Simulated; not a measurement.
# Relaxation around an F vacancy in MgF₂

An F vacancy in MgF₂, a crystal with space group P4₂/mnm: neutral, in a supercell of 71 atoms whose total spin moment was set to 1 μB. The atoms were relaxed with PBEsol.

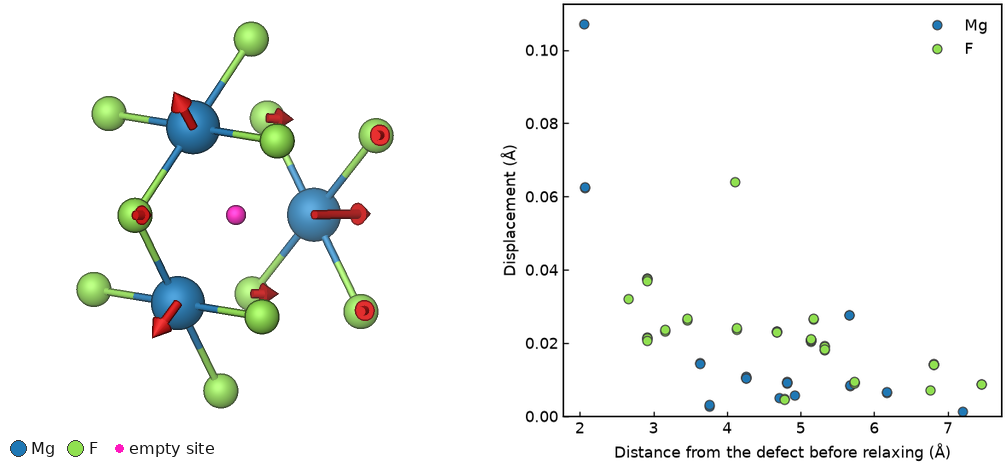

Left: the surroundings of the defect before relaxing, with arrows 14 times as long as the displacements. Right: how far each atom moves.

The nearest neighbours of the empty site are three Mg. Their distance from it grows from 2.06 to 2.14 Å on average. The largest displacement is 0.11 Å; beyond 4.7 Å, half the shortest distance between a defect and its periodic image, no atom moves by more than 0.03 Å.

Run time: 3.9 min on 4 threads of AMD EPYC 7571, shared host (relaxation of atoms, PBEsol, spin-polarised, Mg24F47, 71 atoms, k-mesh 1×1×1, cutoff 420 eV).
